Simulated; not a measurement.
# The crystal structure of Rb₂TiCl₆

Rb₂TiCl₆, cubic, space group Fm3̄m (No. 225), with a = 9.575 Å. This is the relaxed structure, by LDA.

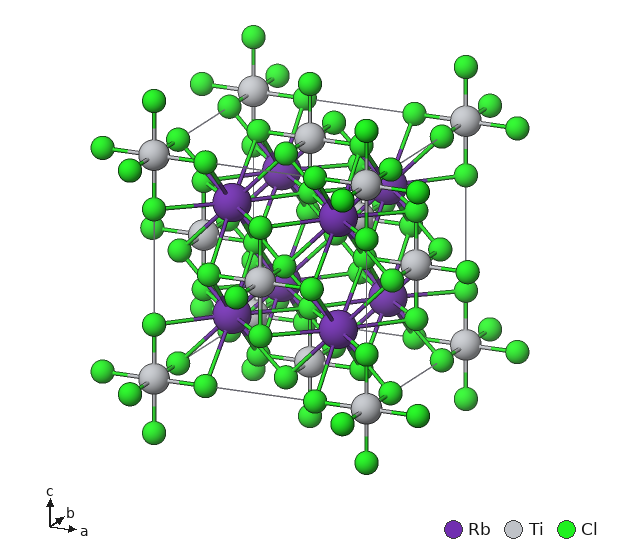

Atoms beyond the cell are drawn where they complete the neighbours of those inside.

**By how many Cl atoms is Rb surrounded, and in which shape?** Twelve Cl, at the corners of a cuboctahedron, 3.39 Å away.

**How many Cl atoms surround each Ti, and how are they arranged?** Six Cl, at the corners of a regular octahedron, 2.32 Å away.

**And seen from Cl: to which atoms is it bound?** To four Rb and one Ti.

The structure is taken as given: this run doesn't tell whether it is the form that the compound takes at room conditions.

The run (cell relaxation, LDA, Rb2TiCl6, 9 atoms, k-mesh 5×5×5, cutoff 420 eV) took 26 s on 1 thread of Intel Xeon Platinum 8488C (Sapphire Rapids), shared host.
